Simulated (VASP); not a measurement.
# Infrared spectrum of BaZrO₃ from first principles

BaZrO₃, cubic, space group Pm3̄m (No. 221), a = 4.191 Å. The modes were computed with PBEsol in VASP, at the computed lattice constants. Each line is drawn with a width of 6 cm⁻¹, chosen for the plot; the lines are those of transverse modes, and the longitudinal ones of polar modes lie higher.

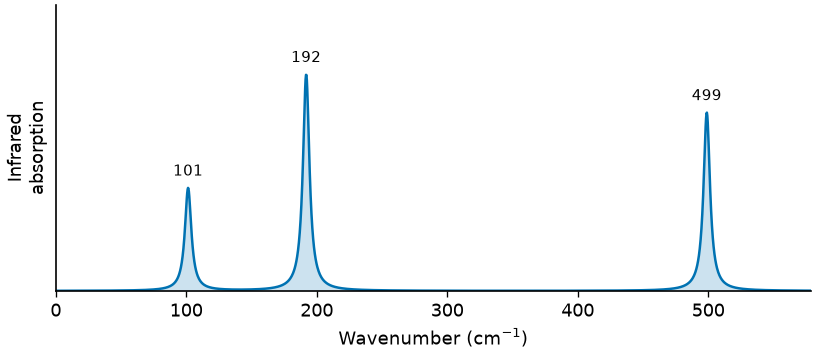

The primitive cell has five atoms, so there are 12 optical modes at the zone centre; they fall on four frequencies. The strongest infrared line is the one at 191.9 cm⁻¹.

| frequency (cm⁻¹) | modes | infrared (strongest = 100) |
| --- | --- | --- |
| 101.4 | 3 | 48 |
| 184.0 | 3 | 0 |
| 191.9 | 3 | 100 |
| 498.9 | 3 | 82 |

Measured cost: 13 min on 4 MPI ranks of AMD EPYC 7R43 (Zen 3), shared host (VASP, DFPT phonons and dielectric response, PBEsol, BaZrO3, 5 atoms, k-mesh 6×6×6, cutoff 520 eV).
